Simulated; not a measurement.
**Band-structure calculation, with input and output: Pd**

System: Pd (Fm-3m, 1 atom in the cell).
Method: DFT, PBE, plane waves, PAW, no spin polarisation.

The structure derives from an entry of the Crystallography Open Database. The geometry comes from this level: r2SCAN. Figures and captions count atoms from 1; the log counts them from 0 in places.

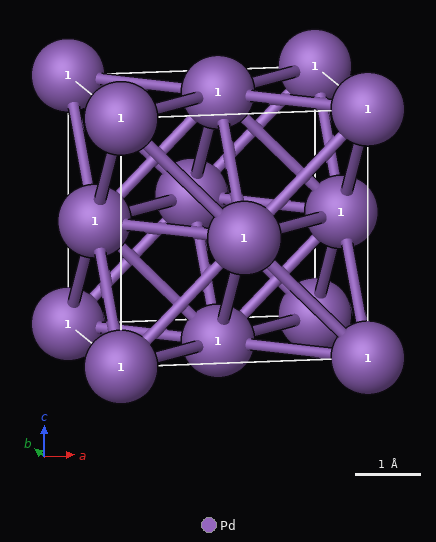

*The input geometry (ball-and-stick view of the cell 4 times as large as that of the calculation, set on its symmetry axes, seen slightly off an axis; atoms are numbered from 1 in the order of the input).*

Results in brief:

```json
{"quantity": "outcome", "value": "converged"}
{"quantity": "space group (tolerance 0.01 Å)", "value": "Fm-3m (225)"}
{"quantity": "electrons treated", "value": "18"}
{"quantity": "free energy", "value": "−6972.8467 eV"}
{"quantity": "Fermi energy", "value": "19.525 eV"}
{"quantity": "band gap", "value": "none (metallic)"}
{"quantity": "pressure", "value": "4.94 GPa"}
{"quantity": "largest force (length of the vector)", "value": "under 0.001 eV/Å"}
{"quantity": "hardware", "value": "1 thread of Arm Neoverse V2, 112 GiB of memory available, shared host"}
{"quantity": "wall time", "value": "1.2 s"}
{"quantity": "peak memory", "value": "0.24 GiB"}
```

Input file:
```yaml
crystal:
  lattice:
    - [0.0, 1.9528092299, 1.9528092299]
    - [1.9528092299, 0.0, 1.9528092299]
    - [1.9528092299, 1.9528092299, 0.0]
  atoms:
    - { symbol: Pd, position: [0.0, 0.0, 0.0] }
kpoints:
  mp_grid: { grid: [12, 12, 12] }
  band_path:
    path:
      - [[0.0, 0.0, 0.0], [0.5, -8.113143963344e-35, 0.5], [0.625, 0.25, 0.625]]
      - [[0.375, 0.375, 0.75], [0.0, 0.0, 0.0], [0.5, 0.5, 0.5], [0.5, 0.25, 0.75], [0.5, -8.113143963344e-35, 0.5]]
    npoints: 10
hamiltonian:
  xc: pbe
scf:
  occupations: { method: fermi_dirac, width: 0.02 }
  n_extra_bands: 4
output:
  forces: true
  stress: true
  eigenvalues: true
```

Launch command:
```bash
dft run input.yaml --threads 1 --pin off --max-ram 2304MiB --backend cpu --events-out ev --progress --plain --runs-dir out
```

The program's output:
```
scf.n_extra_bands = 4 over 9 filled bands (N_el = 18.0): the run solves 13 bands
Engine: dft, aarch64-unknown-linux-gnu
Pseudopotentials: kind: paw
Pseudopotential: Pd, paw, valence charge 18, recommended cutoff 420 eV (normal), Pd.paw
Functional definition: PBE
  parameter kappa = 0.804
  parameter beta = 0.06672455060314922
  exchange = pbe_x(kappa = kappa, mu = beta*pi^2/3)
  correlation = pbe_c(beta = beta)
Crystal: 1 atoms, lattice volume = 14.894 Å³
Basis set: ecut = 420 eV, 283 PW (Γ), exchange–correlation on 40×40×40 points (8 copies of the dense FFT grid, shifted against one another)
Bands: 13, of which v1, the nominal top of the filled ones, is band 9 counted from 1 (8 counted from 0)
Symmetry: 48 space group operations
Space group: Fm-3m (ITA 225), of the structure as read, at distance tolerance 2.5e-5 Å
k-points: 72 of 1728
Non-local potential: Pd, projectors of the file, l = 0: 2, l = 1: 2, l = 2: 2, l = 3: 1
PAW form: soft (Blöchl's): semilocal exchange-correlation on the pseudo side does not see the compensation charge
PAW one-centre angular grid: Pd, 590 points (default); XC on 64 Gauss nodes
Initial density: superposition of atomic densities (neutral atoms: chi_scale 0, normalization atom), corrected by the library's trained network
Initial wavefunctions: pseudopotential atomic-orbital guess
Functional: x = pbe(κ = 0.804, μ = 0.2195149727645171), c = pbe(β = 0.06672455060314922)
SCF iter   1: F=—  HF=-6972.846272 eV  |F-HF|=—  |Δ(HF+E_count)|=         —  Δρ=5.20e-3  dr2=1.10e-3  ethr=1.77e-3  ⟨swp⟩=5.9  Hψ=5243  notcnv=0
preconditioner: auto → none  [metal: Δε(μ)=0.001 eV  Ē_g=14.095 eV  σ=0.020 eV  W_gap=0.01  n_scr=8 (ndim 8)  ℏωp=30.4 eV  f_vac=0.000  D(μ)=3.76/eV (n_scr^D=64)  sad-step TF]
SCF iter   2: F=—  HF=-6972.846585 eV  |F-HF|=—  |Δ(HF+E_count)|=   3.13e-4  Δρ=2.62e-3  dr2=2.19e-4  ethr=6.13e-6  ⟨swp⟩=2.1  Hψ=1857  notcnv=0
SCF iter   3: F=—  HF=-6972.846669 eV  |F-HF|=—  |Δ(HF+E_count)|=   8.38e-5  Δρ=4.78e-4  dr2=2.90e-5  ethr=1.22e-6  ⟨swp⟩=1.0  Hψ=936  notcnv=0
SCF iter   4: F=—  HF=-6972.846664 eV  |F-HF|=—  |Δ(HF+E_count)|=   5.03e-6  Δρ=1.35e-4  dr2=1.19e-6  ethr=1.61e-7  ⟨swp⟩=2.1  Hψ=1295  notcnv=0
iter 5 did not close the SCF: its close was put off for the readings that it lacked (scf_convergence_deferred on its scf_iter line)
SCF iter   5: F=-6972.846664 eV  HF=-6972.846664 eV  |F-HF|=4.11e-8  |Δ(HF+E_count)|=   1.96e-7  Δρ=2.89e-5  dr2=5.23e-8  ethr=6.63e-9  ⟨swp⟩=2.0  Hψ=1516  notcnv=0
SCF iter   6: F=-6972.846664 eV  HF=-6972.846664 eV  |F-HF|=2.07e-9  |Δ(HF+E_count)|=   1.21e-8  Δρ=8.86e-6  dr2=3.47e-9  ethr=2.91e-10  ⟨swp⟩=1.8  Hψ=2881  notcnv=0
SCF 1 converged in 6 iterations: F = -6972.846664 eV  dr2 = 3.47e-9
  greatest PAW one-centre occupation: 0.999 electrons in one spin orbital (limit 2), on the Pd atom at site 0 (counted from 0), in its partial waves of l = 0
```

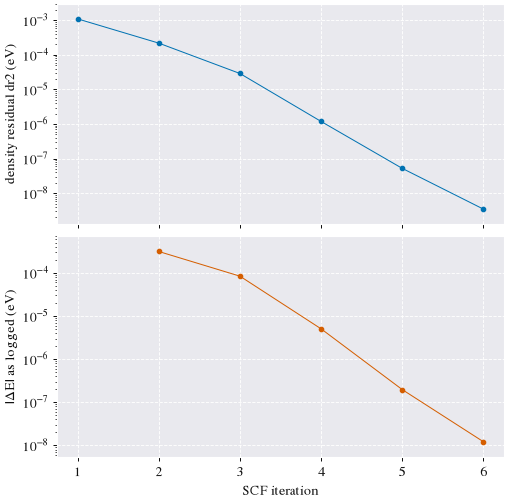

*Convergence of the self-consistent field: density residual dr2 and size of the energy change against the SCF iteration.*

The residual falls at every step.

```
NSCF: frozen V_eff on 62 k-points
SCF converged after 6 iterations
Free energy (F): -6972.846664 eV
Harris-Foulkes:  -6972.846664 eV  (|F-HF|=2.07e-9)
Internal energy: -6972.842125 eV  (E = F + TS)
E sigma→0 (E₀):  -6972.844394 eV
Entropy (-TS):   -0.004539 eV (-4.539 meV/atom)
Fermi energy:    19.524953 eV
--- Per-component energies (eV) ---
  E_band       = -140.595356
  E_kinetic    = 513.736221
  E_local      = -1762.217790  (includes V_loc(G=0)·N_el)
  E_nonlocal   = 217.077885
  E_hartree    = 715.964124
  E_xc         = -168.794202
  E_vxc        = -211.791815  (∫ρ·V_xc dr)
  E_paw        = -3750.168333  (= ΣΔE_a)
  E_vpaw       = -329.326323  (= ΣTr[D̂ρ^β])
  E_aug_tail   = 0.000255  (compensation charges beyond the density's cutoff)
  E_ewald      = -2738.440285
  E_smearing   = -0.004539  (= −TS)
  E_closure    = 0.000000  (closes the sum)
  Σ components = -6972.846664   (vs F -6972.846664, Δ=0.00e0)
--- Forces (eV/Å), atoms counted from 1 ---
  atom   1  Pd    -0.00000000     0.00000000    -0.00000000
  max |Σ_I F_I| component: 1.07e-31 eV/Å
--- Stress (GPa, compression-positive) ---
        4.944507      -0.000000       0.000000
        0.000000       4.944507      -0.000000
        0.000000       0.000000       4.944507
  P = ⅓ Tr σ = 4.9445 GPa (49.445 kbar)
--- Band table (eV; the first three rows and the last of 72) ---
  k-point 0: bands = ["-64.5521", "-30.0590", "-30.0590", "-30.0590", "12.4807", "16.7527", "16.7527", "16.7527", "18.3409", "18.3409", "36.5761", "41.2338", "41.2338"]
  k-point 1: bands = ["-64.5486", "-30.0861", "-30.0628", "-30.0628", "12.7296", "16.6684", "16.8364", "16.8364", "18.3027", "18.3027", "36.8195", "39.8040", "41.5158"]
  k-point 2: bands = ["-64.5391", "-30.1597", "-30.0733", "-30.0733", "13.4037", "16.5230", "17.0058", "17.0058", "18.2778", "18.2778", "36.6469", "37.8688", "42.2602"]
  k-point 71: bands = ["-64.4827", "-30.3220", "-30.3220", "-30.2108", "15.2914", "16.2186", "16.2186", "18.2487", "19.8386", "28.4102", "28.4102", "29.8222", "31.0902"]
```

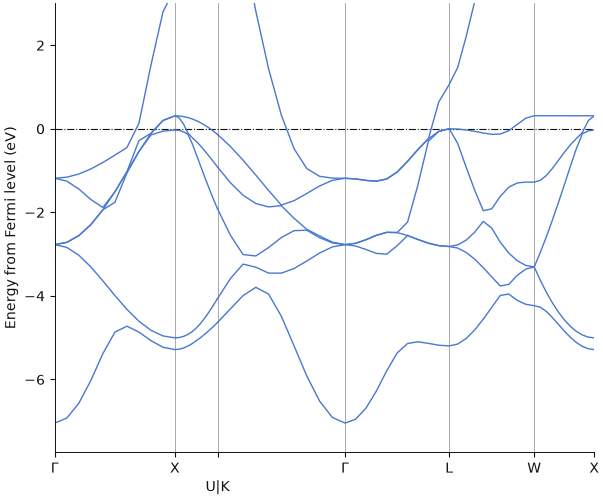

*Band structure along Γ–X–U|K–Γ–L–W–X, with energies from the Fermi level.*

Bands cross the Fermi level: a metal at this level of theory.
